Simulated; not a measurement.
## SiH4SeO: single-point calculation

- system: SiH4SeO
- method: RKS B3LYP-D4/def2-TZVPP

The geometry comes from this level: PBE0-D4/def2-TZVP.

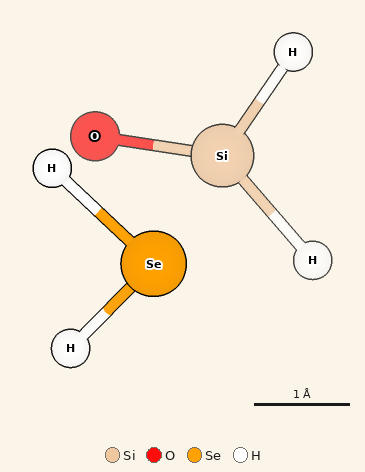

The structure as given in the input (ball-and-stick view, seen at a tilt). Bond lengths as drawn: H–Se 1.47 Å, H–Si 1.49 Å and O–Si 1.53 Å.

### Input
```yaml
crystal:
  periodic: [false, false, false]
  atoms:
    - {symbol: Si, position_ang: [-0.709005, 0.618482, 0.088987]}
    - {symbol: O, position_ang: [-1.434303, -0.706742, 0.312815]}
    - {symbol: Se, position_ang: [1.807572, 0.020189, 0.742875]}
    - {symbol: H, position_ang: [1.276421, -0.670980, 1.925484]}
    - {symbol: H, position_ang: [-0.313719, 1.130190, -1.255805]}
    - {symbol: H, position_ang: [-0.760120, 1.763085, 1.044938]}
    - {symbol: H, position_ang: [1.672241, -1.200823, -0.062873]}
basis:
  gaussian: {orbitals: def2-TZVPP}
hamiltonian: {xc: {name: B3LYP}, dispersion: d4}
```

Hardware: 2 threads of Arm Neoverse V2, 95 GiB of memory available, shared host.

Launch command:
```bash
dft run in.yaml --threads 2 --pin off --events-out ev --progress --plain --max-ram 4352MiB
```

### The program's output
```
Functional definition: B3LYP
  name "B3LYP"
  cite "Stephens, Devlin, Chabalowski & Frisch, J. Phys. Chem. 98, 11623 (1994) doi:10.1021/j100096a001"
  cite "Becke, Phys. Rev. A 38, 3098 (1988) doi:10.1103/PhysRevA.38.3098"
  cite "Lee, Yang & Parr, Phys. Rev. B 37, 785 (1988) doi:10.1103/PhysRevB.37.785"
  cite "Vosko, Wilk & Nusair, Can. J. Phys. 58, 1200 (1980) doi:10.1139/p80-159"
  parameter a0 = 0.2
  parameter ax = 0.72
  parameter ac = 0.81
  exchange = (1 - a0 - ax)*slater_x + ax*b88_x + a0*exact_x
  correlation = (1 - ac)*vwn_rpa_c + ac*lyp_c
1087 factors; their error is unknown
mean field evaluation 1: about -75332.7989 eV, gradient 7.1e1 eV
mean field evaluation 2: about -75100.6723 eV, gradient 2.0e2 eV
mean field evaluation 4: about -75341.0831 eV, gradient 2.0e1 eV
mean field evaluation 8: about -75341.8551 eV, gradient 2.1e-1 eV
mean field evaluation 16: about -75342.1942 eV, gradient 1.6e-4 eV
mean field -75342.19415759 eV, -2768.7745665182 hartree, gradient 4.5e-5 eV, S^2 0.000000; 0 other end points of the search recorded, 0 dependent functions left out
reference -75342.19439635 eV, -2768.7745752923 hartree; 30, 30 occupied and 147, 147 virtual orbitals, 1087 factors
Total energy: -75342.43317787 eV, -2768.7833503515 hartree
```

### Summary

```tsv
quantity	value
outcome	converged
total energy	−75342.4332 eV
mean-field energy	−75342.1944 eV
dispersion energy	−0.2388 eV
SCF solution under orbital rotations	stable
wall time	3.4 s (CPU time 6.5 s)
peak memory	0.39 GiB
```
